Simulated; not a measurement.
# Run report: NH$_{3}$, single-point calculation

The run: single-point calculation of NH$_{3}$. Method and program: RKS BHLYP-D4/def2-TZVPP.

The geometry comes from this level: PBE0-D4/def2-TZVP.

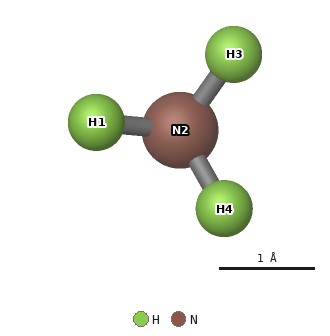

**Figure 1.** The structure as given in the input (ball-and-stick view, seen on its broad side; atoms are numbered from 1 in the order of the input).

The input
```yaml
crystal:
  periodic: [false, false, false]
  atoms:
    - {symbol: H, position_ang: [1.073878, 1.056178, 0.454510]}
    - {symbol: N, position_ang: [0.602433, 1.386623, -0.378520]}
    - {symbol: H, position_ang: [0.441676, 2.378764, -0.255437]}
    - {symbol: H, position_ang: [1.252153, 1.283974, -1.148376]}
basis:
  gaussian: {orbitals: def2-TZVPP}
hamiltonian: {xc: {name: BHLYP}, dispersion: d4}
```

Run on 4 CPU threads, shared host.

Run as:
```bash
dft run in.yaml --threads 4 --pin off --events-out ev --progress --plain --max-ram 66560MiB --backend cpu
```

Output
```
Functional definition: BHLYP
  name "BHLYP"
  cite "Becke, J. Chem. Phys. 98, 1372 (1993) doi:10.1063/1.464304"
  cite "Becke, Phys. Rev. A 38, 3098 (1988) doi:10.1103/PhysRevA.38.3098"
  cite "Lee, Yang & Parr, Phys. Rev. B 37, 785 (1988) doi:10.1103/PhysRevB.37.785"
  parameter a = 0.5
  exchange = (1 - a)*b88_x + a*exact_x
  correlation = lyp_c
346 factors; their error is unknown
mean field evaluation 1: about -1534.7851 eV, gradient 4.6e1 eV
mean field evaluation 2: about -1534.4138 eV, gradient 4.7e1 eV
mean field evaluation 4: about -1538.7270 eV, gradient 1.3e-1 eV
mean field evaluation 8: about -1538.7356 eV, gradient 1.7e-2 eV
mean field -1538.73559419 eV, -56.5474900939 hartree, gradient 7.6e-5 eV, S^2 0.000000; 0 other end points of the search recorded, 0 dependent functions left out
reference -1538.73569084 eV, -56.5474936458 hartree; 5, 5 occupied and 68, 68 virtual orbitals, 346 factors
Total energy: -1538.74639097 eV, -56.5478868683 hartree
```

Summary

- outcome: converged
- total energy: −1538.7464 eV
- mean-field energy: −1538.7357 eV
- dispersion energy: −0.0107 eV
- SCF solution under orbital rotations: stable
- peak memory: 0.96 GiB

Run time: the BHLYP-D4/def2-TZVPP run behind this (4 atoms in its input) needed 0.2 s of wall time on 4 threads of AMD EPYC 7R13. The machine was shared with other jobs. The program was a development build.
